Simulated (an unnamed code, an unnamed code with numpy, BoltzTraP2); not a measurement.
# AlN: polar coupling, polarons and model mobilities

Estimate the carrier mobilities of AlN from masses, dielectric constants, phonons and deformation potentials. The cell was relaxed beforehand at this level; its volume lies 4.2 % under that of the starting entry.

Main program and level: unnamed code; DFT LDA, scalar-relativistic, plane waves, PAW.

### 1. Set-up

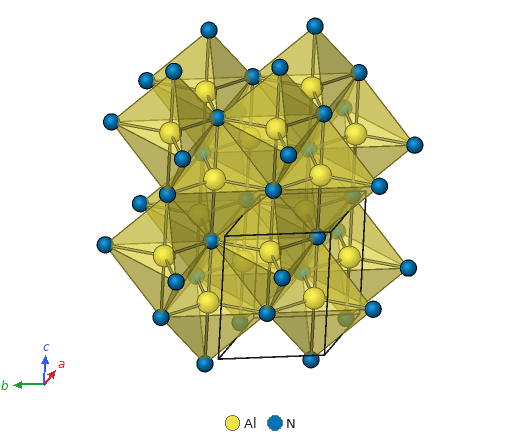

Start, viewed from a free direction; aluminium yellow, nitrogen blue. 2×2×2 cells are drawn. Some periodic images of atoms are drawn too.

### 2. Tighter thresholds

The runs that follow take small differences, which need a base closer to rest than an ordinary relaxation gives.

File input.yaml:

```yaml
crystal:
  lattice:
    - [3.2756591287, 0.0, 0.0]
    - [-1.6378295644, 2.8368040196, 0.0]
    - [0.0, 0.0, 4.1018058458]
  atoms:
    - { symbol: Al, position: [0.3333333333, 0.6666666667, 0.75] }
    - { symbol: Al, position: [0.6666666667, 0.3333333333, 0.25] }
    - { symbol: "N", position: [0.3333333333, 0.6666666667, 0.25] }
    - { symbol: "N", position: [0.6666666667, 0.3333333333, 0.75] }
kpoints:
  mp_grid: { grid: [9, 9, 6] }
hamiltonian:
  xc: lda
scf:
  occupations: { method: fixed }
output:
  forces: true
  stress: true
  eigenvalues: true
relax:
  adjacent_minimum: "off"
  f_tol: 0.001
  max_steps: 60
  cell: { stress_tol: 0.01 }
```

The run is started by

```console
$ dft run input.yaml --threads 2 --pin off --max-ram 5120MiB --backend cpu --events-out ev --progress --plain --runs-dir out
```

Numbers of over 12 decimals in the logs are rounded to 6 here.

The program printed:

```text
Engine: dft, aarch64-unknown-linux-gnu
Pseudopotentials: kind: paw
Pseudopotential: Al, paw, valence charge 3, recommended cutoff 420 eV (normal), Al.paw
Pseudopotential: N, paw, valence charge 5, recommended cutoff 420 eV (normal), N.paw
Functional definition: SPW92
  exchange = slater_x
  correlation = pw_c
Crystal: 4 atoms, lattice volume = 38.116 Å³
Basis set: ecut = 420 eV, 745 PW (Γ)
[...]
cell:  # Å, volume = 38.1156 Å³
    - [3.275659, 2.886747974071952e-11, 0.0]
    - [-1.637830, 2.836804, 0.0]
    - [0.0, 0.0, 4.1018058458]
  atoms:
    - { symbol: Al, position: [0.333333, 0.666667, 0.750000] }
    - { symbol: Al, position: [0.666667, 0.333333, 0.250000] }
    - { symbol: N, position: [0.333333, 0.666667, 0.250000] }
    - { symbol: N, position: [0.666667, 0.333333, 0.750000] }
[key lines of the parts left out:]
SCF converged after 4 iterations
Free energy (F): -1779.353762 eV
Fermi energy:    9.198349 eV
P = ⅓ Tr σ = 0.0017 GPa (0.017 kbar)
```

It took 1.4 s on 2 threads of Arm Neoverse V2, shared host; peak memory 0.29 GiB; 2.5 s of CPU time.

Little changed from the start: no atom moved by 0.005 Å and no cell edge by 0.1 %.

Numbers from this step:

- free energy: -1779.3538 eV
- pressure: 0.001698 GPa
- energy per atom: -444.8384 eV
- volume per atom: 9.529 Å³
- VBM k: 0, 0, 0
- CBM k: 0, 0, 0
- gap on the ground-state mesh: 3.618 eV
- direct gap on the ground-state mesh: 3.618 eV

### 3. Curvature at the band edges

The curvature is taken from levels at small steps around each extremum, in 13 directions and at two step lengths.

input.yaml, the sections that differ from step 2:

```yaml
scf:
  occupations: { method: gaussian, width: 0.01 }
  n_extra_bands: 10
output:
  eigenvalues: true
  eigenstates:
    kpoints:
      - [0.0, 0.0, 0.0]
      - [0.004170699, -0.002085349, 0.0]
      - [0.0, 0.003611931, 0.0]
      - [0.0, 0.0, 0.005222581]
      - [0.002949129, 0.001079456, 0.0]
      - [0.002949129, -0.004028586, 0.0]
      - [0.002949129, -0.001474565, 0.003692923]
      - [0.002949129, -0.001474565, -0.003692923]
      [... 151 more points cut here ...]
checkpoint:
  read: start.run
  write: ck
  compress: false
  write_wavefunctions: false
  write_every: 100000
# crystal, kpoints, hamiltonian: as in step 2
# relax: removed
```

The program printed:

```text
[...]
Crystal: 4 atoms, lattice volume = 38.116 Å³
Basis set: ecut = 420 eV, 745 PW (Γ)
Bands: 18, of which v1, the nominal top of the filled ones, is band 8 counted from 1 (7 counted from 0)
Symmetry: 24 space group operations
[...]
k-points: 48 of 486
[...]
--- Band table (eV; the first three rows and the last of 48) ---
  k-point 0: bands = [... 4 lower, 5.8091, 7.5624, 7.5624, 9.1983, 12.8161, 13.7988, 17.4722, 17.4722, ... 6 higher]
  k-point 1: bands = [... 4 lower, 5.9152, 7.4365, 7.4365, 8.5034, 13.3628, 14.1118, 17.2648, 17.2648, ... 6 higher]
  k-point 2: bands = [... 4 lower, 6.2135, 7.0698, 7.0940, 7.0940, 14.3580, 14.8205, 17.1827, 17.1827, ... 6 higher]
  k-point 47: bands = [... 4 lower, 3.8777, 3.8777, 8.3865, 8.3865, 16.0784, 16.0784, 17.6143, 17.6143, ... 6 higher]
[key lines of the parts left out:]
SCF converged after 6 iterations
Free energy (F): -1779.353762 eV
Fermi energy:    11.007226 eV
```

Wall time 2.2 s (2 threads); peak memory 0.28 GiB; 4.1 s of CPU time.

This step gave:

| Quantity | Value |
| --- | --- |
| gap | 3.618 eV |
| least direct gap at the extrema | 3.618 eV |

Principal masses from central differences at 0.008 and 0.03 1/Å; none where several bands meet, where no mass tensor could be fitted or where the gap at the point is too small for a parabola. Band extrema:

| band | point | k1 | k2 | k3 | valleys in the zone | degeneracy | E - E_VBM (eV) | direct gap there (eV) | m1 (m_e) | m2 (m_e) | m3 (m_e) | DOS mass of one valley (m_e) | conductivity mass (m_e) | non-parabolicity (1/eV) |
| --- | --- | --- | --- | --- | --- | --- | --- | --- | --- | --- | --- | --- | --- | --- |
| conduction | Γ | 0 | 0 | 0 | 1 | 1 | 3.618 | 3.618 | 0.323 | 0.323 | 0.375 | 0.34 | 0.339 | - |
| conduction | M | 0 | -0.5 | 0 | 3 | 1 | 3.855 | 5.27 | 0.297 | 0.731 | 0.881 | 0.576 | 0.511 | - |
| valence | Γ | 0 | 0 | 0 | 1 | 1 | 0 | 3.618 | 0.305 | 0.901 | 0.901 | 0.628 | 0.546 | - |

The refined gap is 3.618 eV, within a few meV of the value on the ground-state mesh.

### 4. Deformation potentials

Levels of different cells share no zero. Differences between bands need none; single edges are taken against the potential at the nuclei.

This step: DFT LDA, scalar-relativistic, plane waves, PAW (unnamed code with numpy post-processing).

This step gave:

```
modulus for uniform scaling (Voigt)     : 227 GPa
conduction volume potential             : -5.743 eV, from the electrostatic potential at the nuclei
valence volume potential                : 1.592 eV, from the electrostatic potential at the nuclei
longitudinal constants                  : 372.1, 372.1, 326.5 GPa, along x, y and z of the run's Cartesian frame, ions relaxed
effective acoustic potentials           : 5.45, 4.17 eV, electrons and holes, as the scattering model takes them: the volume part, with a shear part where a uniaxial potential or b and d were obtained; below cubic symmetry the r.m.s. over the strain directions that were run, each counted once
bulk modulus                            : 223.1 GPa
volume deformation potential of the gap : -7.335 eV, dE_gap/dlnV
pressure coefficient of the gap         : 34.6 meV/GPa
```

Central differences at +-0.005; hydro per unit volume strain; mean over a degenerate set; potential at the nuclei: smooth potential under a Gaussian of 0.2 Å, mean over atoms; neither reference gives absolute potentials. Deformation, by row:

| strain | band | point | kx (Å⁻¹) | ky (Å⁻¹) | kz (Å⁻¹) | dE/d(strain), from the electrostatic potential at the nuclei (eV) | the same from the deepest semicore band (eV) | lowest branch less the mean (eV) | highest branch less the mean (eV) |
| --- | --- | --- | --- | --- | --- | --- | --- | --- | --- |
| hydro | conduction | Γ | 0 | 0 | 0 | -5.743 | - | - | - |
| hydro | conduction | M | -0.959 | 0.554 | 0 | -1.166 | - | - | - |
| hydro | valence | Γ | 0 | 0 | 0 | 1.592 | - | - | - |
| xx | conduction | Γ | 0 | 0 | 0 | -6.728 | - | - | - |
| xx | conduction | M | -0.959 | 0.554 | 0 | 0.903 | - | - | - |
| xx | conduction | M | 0 | -1.107 | 0 | -9.783 | - | - | - |
| xx | valence | Γ | 0 | 0 | 0 | -0.546 | - | - | - |
| zz | conduction | Γ | 0 | 0 | 0 | -3.767 | - | - | - |
| zz | conduction | M | -0.959 | 0.554 | 0 | 1.823 | - | - | - |
| zz | valence | Γ | 0 | 0 | 0 | 5.875 | - | - | - |

One per cent more volume, by uniform scaling, moves the gap of 3.62 eV by -73 meV.

### 5. Linear response at Γ

Polar scattering is set by the two dielectric constants and the longitudinal optical modes, which linear response at the zone centre gives.

This step: DFT LDA, scalar-relativistic, plane waves, PAW (unnamed code).

input.yaml, the sections that differ from step 3:

```yaml
scf:
  occupations: { method: fixed }
output:
  eigenvalues: true
phonons:
  method: dfpt
  dielectric: true
  rigid_motions: translations
# crystal, kpoints, hamiltonian: as in step 3
# checkpoint: removed
```

The program printed:

```text
[...]
Crystal: 4 atoms, lattice volume = 38.116 Å³
Basis set: ecut = 420 eV, 745 PW (Γ), exchange–correlation on 48×48×60 points (8 copies of the dense FFT grid, shifted against one another)
Bands: 12, of which v1, the nominal top of the filled ones, is band 8 counted from 1 (7 counted from 0)
[... 1 set-up line as in the run before ...]
k-points: 140 of 486 (irreducible under 2 space group operations, time reversal used)
[...]
optical modes at Γ + LO–TO along q̂ = [1.0000, 0.0000, 0.0000]:
      ω (cm⁻¹)  modes    IR ((D/Å)²/amu)
[...]
optical modes at Γ + LO–TO along q̂ = [0.0000, 1.0000, 0.0000]:
      ω (cm⁻¹)  modes    IR ((D/Å)²/amu)
[...]
optical modes at Γ + LO–TO along q̂ = [0.0000, 0.0000, 1.0000]:
      ω (cm⁻¹)  modes    IR ((D/Å)²/amu)
[...]
685.17      2            64.2170
        687.56      1             0.0000
        701.08      2             0.0000
        800.31      1            48.3953
[key lines of the parts left out:]
SCF converged after 7 iterations
Free energy (F): -1779.353763 eV
Fermi energy:    9.198347 eV
```

It took 32 s on 2 threads; peak memory 0.54 GiB; 62 s of CPU time.

Numbers from this step:

- point group: 6/mmm

ε∞:

```
4.44 0.00 0.00
0.00 4.44 0.00
0.00 0.00 4.84
```

ε₀ (ions relaxed, fixed cell):

```
 8.26  0.00  0.00
 0.00  8.26  0.00
 0.00  0.00 38.27
```

Born charge (rows field, columns displacement) (e), principal values of the symmetric part by kind of site:

| atom | atoms with these values | low | middle | high | mean |
| --- | --- | --- | --- | --- | --- |
| Al1 | 2 | 2.53 | 2.53 | 3.11 | 2.73 |
| N3 | 2 | -3.11 | -2.53 | -2.53 | -2.73 |

In full for N3:

```
-2.53  0.00  0.00
 0.00 -2.53  0.00
 0.00  0.00 -3.11
```

Transverse modes. Infrared lines, with heights relative to the strongest:

| position (cm⁻¹) | label | IR intensity ((D/A)^2/amu), degenerate modes summed, relative |
| --- | --- | --- |
| 285 | A2u | 75 |
| 338 | E2g | 0.0 |
| 417 | B1g | 0.0 |
| 685 | E1u | 100 |
| 688 | B1g | 0.0 |
| 701 | E2g | 0.0 |

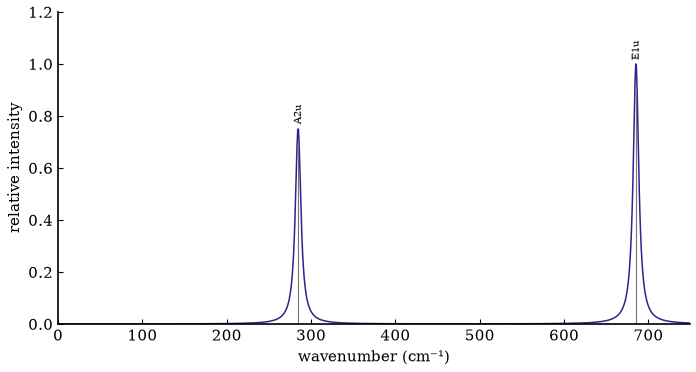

The infrared spectrum, broadened with Lorentzians of width 8 cm⁻¹; bars mark the lines.

No LO-TO term; unit eigenvectors of the mass-weighted matrix. Modes at Γ, with each element's share of the kinetic energy:

| mode | frequency (cm⁻¹) | symmetry | Al % | N % |
| --- | --- | --- | --- | --- |
| 1 | 0.0 | - | 66 | 34 |
| 2 | 0.0 | - | 66 | 34 |
| 3 | 0.0 | - | 66 | 34 |
| 4 | 284.6 | A2u | 34 | 66 |
| 5 | 337.9 | E2g | 79 | 21 |
| 6 | 337.9 | E2g | 79 | 21 |
| 7 | 417.2 | B1g | 100 | 0 |
| 8 | 685.2 | E1u | 34 | 66 |
| 9 | 685.2 | E1u | 34 | 66 |
| 10 | 687.6 | B1g | 0 | 100 |
| 11 | 701.1 | E2g | 21 | 79 |
| 12 | 701.1 | E2g | 21 | 79 |

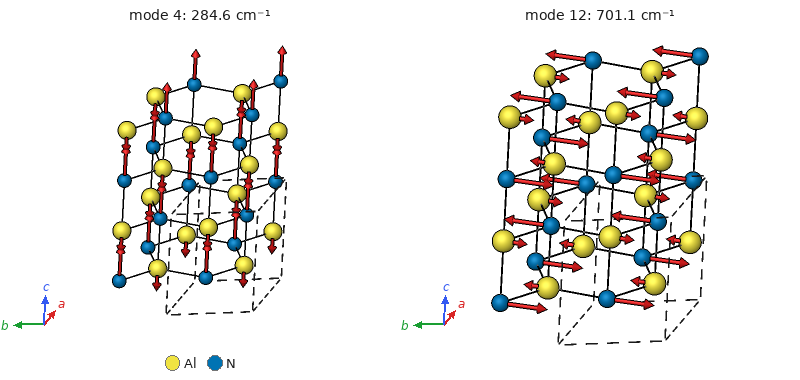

Displacement patterns of modes 4 and 12 at Γ; arrows are exaggerated. 2×2×2 cells are drawn.

The ions raise the dielectric constant from 4.57 to 18.3, as means over the axes. At Γ itself the modes leave out the LO-TO term; with it the longitudinal polar modes lie above their transverse partners.

### 6. Models fed with these numbers

The masses and dielectric data now enter closed formulas: Feynman's polaron for polar coupling, and, with the potentials and the stiffness, relaxation times for acoustic, polar and impurity scattering.

This step: DFT LDA, scalar-relativistic, plane waves, PAW (unnamed code with numpy post-processing).

Numbers from this step:

```
electron hydrogenic level          : 13.8 meV, effective-mass donor or acceptor, conductivity mass and static constant
electron bohr radius               : 28.5 Å
hole hydrogenic level              : 22.3 meV, effective-mass donor or acceptor, conductivity mass and static constant
hole bohr radius                   : 17.7 Å
Fröhlich estimate of the gap shift : -276 meV, zero-point, weak-coupling estimate
Wannier exciton binding            : 136, 8.52 meV, with eps_inf and with eps_static
```

Parabolic valleys; elastic rates added, polar scattering with in-scattering (Rode's ladder). Electrons at 300 K, model:

| n = N_ionised (cm^-3) | mobility (cm²/Vs) | \|S\| (uV/K) | conductivity (S/cm) | power factor (uW/cm K²) |
| --- | --- | --- | --- | --- |
| 1.00e15 | 1040 | 922 | 0.166 | 0.141 |
| 1.00e16 | 1010 | 725 | 1.63 | 0.855 |
| 1.00e17 | 912 | 533 | 14.6 | 4.15 |
| 1.00e18 | 636 | 346 | 102 | 12.2 |
| 1.00e19 | 315 | 152 | 505 | 11.6 |
| 1.00e20 | 180 | 39 | 2880 | 4.37 |

Parabolic valleys; elastic rates added, polar scattering with in-scattering (Rode's ladder). Holes at 300 K, model:

| n = N_ionised (cm^-3) | mobility (cm²/Vs) | \|S\| (uV/K) | conductivity (S/cm) | power factor (uW/cm K²) |
| --- | --- | --- | --- | --- |
| 1.00e15 | 469 | 1001 | 0.0752 | 0.0754 |
| 1.00e16 | 464 | 803 | 0.743 | 0.48 |
| 1.00e17 | 432 | 609 | 6.93 | 2.57 |
| 1.00e18 | 329 | 422 | 52.7 | 9.39 |
| 1.00e19 | 182 | 231 | 292 | 15.5 |
| 1.00e20 | 82.1 | 65 | 1310 | 5.64 |

Isotropic Froehlich model, one effective LO mode; binding, v, w, mass and radius near 0 K, while the mobility takes v and w at 300 K. Polarons, by row:

| carrier | Froehlich alpha | alpha hw (meV) | Feynman binding energy (meV) | v | w | model mass v²/w² (band masses) | radius (Å) | Hellwarth mobility at 300 K (cm²/Vs) |
| --- | --- | --- | --- | --- | --- | --- | --- | --- |
| electron | 1.06 | 117 | 119 | 3.07 | 2.81 | 1.19 | 24.8 | 251 |
| hole | 1.44 | 159 | 163 | 3.12 | 2.75 | 1.28 | 15.5 | 105 |

300 K, model. Table of mobility by carriers; values in cm²/Vs:

| carriers (cm^-3) | electron, mobility | hole, mobility |
| --- | --- | --- |
| 1.0e15 | 1040 | 469 |
| 1.0e16 | 1010 | 464 |
| 1.0e17 | 912 | 432 |
| 1.0e18 | 636 | 329 |
| 1.0e19 | 315 | 182 |
| 1.0e20 | 180 | 82.1 |

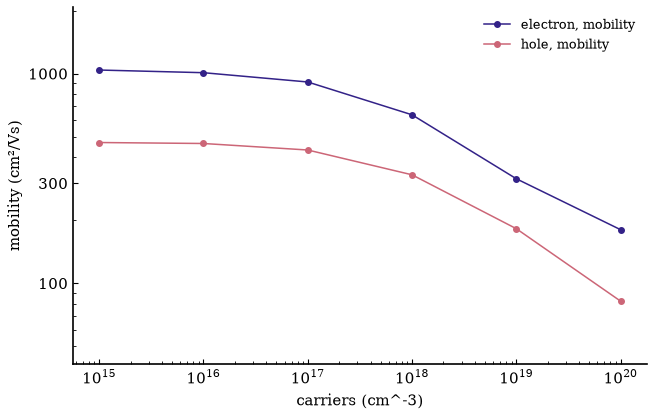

Mobility against carriers.

Models at n = N_ionised = 1e16 cm^-3; no intervalley or optical deformation scattering. The electron mobility by temperature; values in cm²/Vs:

| temperature (K) | Hellwarth polaron | acoustic | polar optical | impurity | total |
| --- | --- | --- | --- | --- | --- |
| 100 | 4.8e5 | 56700 | 5.9e6 | 32600 | 15600 |
| 150 | 9780 | 30900 | 86400 | 52500 | 12200 |
| 200 | 1500 | 20100 | 10400 | 74300 | 5480 |
| 300 | 251 | 10900 | 1170 | 1.2e5 | 1010 |
| 400 | 107 | 7090 | 365 | 1.8e5 | 341 |
| 500 | 65.7 | 5080 | 174 | 2.3e5 | 166 |
| 700 | 38 | 3060 | 71.6 | 3.6e5 | 69.7 |

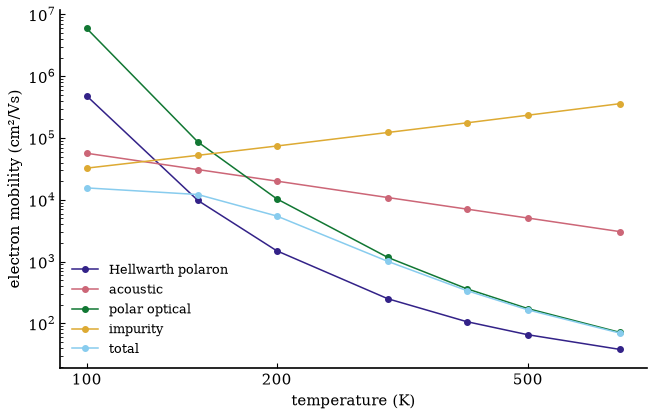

Electron mobility against temperature.

Models at n = N_ionised = 1e16 cm^-3; no intervalley or optical deformation scattering. Table of hole mobility by temperature; values in cm²/Vs:

| temperature (K) | Hellwarth polaron | acoustic | polar optical | impurity | total |
| --- | --- | --- | --- | --- | --- |
| 100 | 2.0e5 | 24000 | 2.7e6 | 24900 | 8940 |
| 150 | 4100 | 13100 | 39500 | 40500 | 6210 |
| 200 | 628 | 8480 | 4750 | 57700 | 2590 |
| 300 | 105 | 4620 | 535 | 96000 | 464 |
| 400 | 44.8 | 3000 | 167 | 1.4e5 | 156 |
| 500 | 27.4 | 2150 | 79.3 | 1.8e5 | 75.8 |
| 700 | 15.9 | 1290 | 32.7 | 2.9e5 | 31.8 |

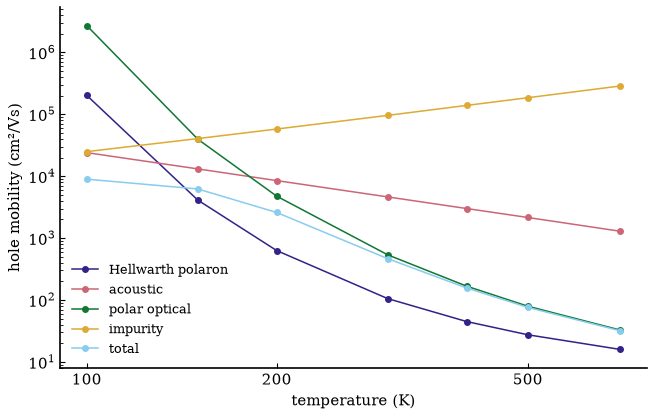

Hole mobility against temperature.

Formulas: α = (e²/4πε₀ħ)(1/ε∞ − 1/ε₀)√(m/2ħω) with the density-of-states mass of one valley; Feynman's variational v and w at temperature (Ōsaka), with Hellwarth's mobility on the conductivity mass; acoustic rate ∝ D² kT g(E)/C; Brooks–Herring impurities; elastic rates added at each energy, and the polar term solved with its in-scattering on Rode's ladder of energies E ± ħω; hydrogenic level 13.6 eV · m/ε₀² on the conductivity mass. The relaxation-time rows were computed again from the same inputs, since a first pass had left out the in-scattering and read low.

The models took:

| Property | Result |
| --- | --- |
| masses from | DFT LDA, scalar-relativistic, plane waves, PAW  |
| coupling from | DFT LDA, scalar-relativistic, plane waves, PAW  |
| ε∞ | 4.571  |
| ε static | 18.27  |
| LO energy | 110.4 meV, effective (Hellwarth-Biaggio B) |
| longitudinal modulus | 356.9 GPa |
| potential reference | electrostatic potential at the nuclei  |
| electron DOS mass | 0.34 m_e, one valley and band |
| electron conductivity mass | 0.339 m_e |
| electron valleys or bands | 1  |
| electron deformation potential | 5.45 eV (0.5 at least) |
| hole DOS mass | 0.628 m_e, one valley and band |
| hole conductivity mass | 0.546 m_e |
| hole valleys or bands | 1  |
| hole deformation potential | 4.17 eV (0.5 at least) |

### 7. What came out

```json
{
  "electron polaron": "α = 1.06, binding 119 meV, Hellwarth mobility (polar modes) 251 cm²/Vs at 300 K",
  "hole polaron": "α = 1.44, binding 163 meV, Hellwarth mobility (polar modes) 105 cm²/Vs at 300 K",
  "electron mobility, model, 300 K, 1e17 cm⁻³": "912 cm²/Vs",
  "hole mobility, model, 300 K, 1e17 cm⁻³": "432 cm²/Vs",
  "electron hydrogenic level": "13.8 meV, effective-mass donor or acceptor, conductivity mass and static constant",
  "electron bohr radius": "28.5 Å",
  "hole hydrogenic level": "22.3 meV, effective-mass donor or acceptor, conductivity mass and static constant",
  "hole bohr radius": "17.7 Å",
  "Fröhlich estimate of the gap shift": "-276 meV, zero-point, weak-coupling estimate",
  "Wannier exciton binding": "136, 8.52 meV, with eps_inf and with eps_static"
}
```

What this shows: The relaxation-time mobilities include in-scattering, computed again from the inputs after a first pass without it. Both carriers couple with intermediate strength, and form large polarons of raised mass. The continuum model cannot tell whether a carrier traps itself on a few atoms, as holes do in many halides and oxides. Two models stand side by side: the polaron model dresses the carrier and counts polar modes alone, while the relaxation-time model keeps the bare mass and adds acoustic and impurity scattering, so their mobilities need not agree. Hellwarth's formula also reads low where kT is well under the phonon energy, by about 3kT/2ħω. For electrons at 300 K and 1e16 cm⁻³ the polar optical scattering limits the model's mobility. For holes at 300 K and 1e16 cm⁻³ the polar optical scattering limits the model's mobility. These are closed-form models on parabolic, isotropic bands, good for trends. They leave out intervalley, optical deformation and piezoelectric scattering, so where polar coupling is weak the mobilities can be several times too high, for holes up to ten times. Semilocal functionals usually give gaps that are too small, and light masses that are too light along with them. Below cubic symmetry pressure strains the axes unequally, so the pressure coefficient is built from the potentials along the axes and differs from −a/B.

[Launcher and loader lines and one remark on files are left out of these logs.]

[Logs are printed without paths, hosts, clocks, repeated set-up lines and the standing remarks that a program may print on its own settings, such as how far it seeks lower states.]

[Hosts, paths, dates, database ids (printed as entryN), source tags and the programs' standing remarks are cut or masked in the printed files.]
